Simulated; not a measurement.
# How the lattice of CaF₂ takes up heat

Fluorite (CaF₂, space group Fm3̄m, No. 225), a = 5.326 Å. The phonons behind the curve were computed with LDA from displaced atoms in supercells that cover a 6 × 6 × 6 mesh of wavevectors (a plane-wave cutoff of 420 eV and 6 × 6 × 6 k-points for the unit cell), at the computed lattice constants.

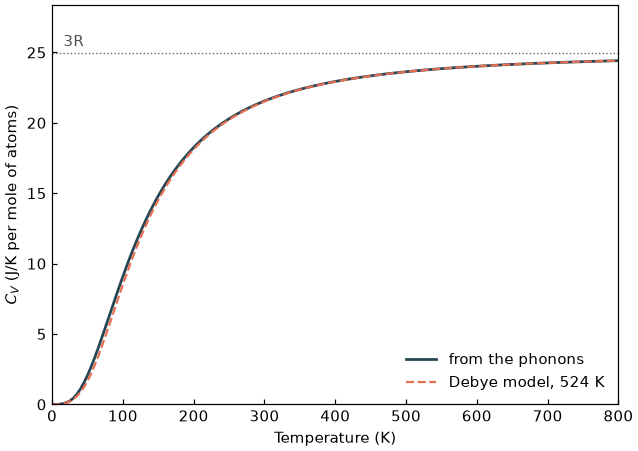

At 300 K the heat capacity is 21.6 J/K per mole of atoms, 86 % of the classical 3R = 24.9. Half of 3R is reached at 127 K and 90 % at 355 K. The highest phonon frequency is 487 cm⁻¹, which corresponds to 700 K: far below that temperature the stiffest modes are hardly excited. The dashed line is a Debye model with 524 K, taken from the second moment of the spectrum. It departs most near 80 K, where it is 0.6 J/K lower than the sum over the computed modes. All of this is harmonic, at constant volume.

Cost of the run (finite-displacement phonons and thermal conductivity, LDA, CaF2, 3 atoms in the unit cell, k-mesh 6×6×6, cutoff 420 eV, q-mesh 6×6×6, third-order supercell 3×3×3, dense mesh 21×21×21): 21 min of wall time on 16 threads of Arm Neoverse N1, shared host.
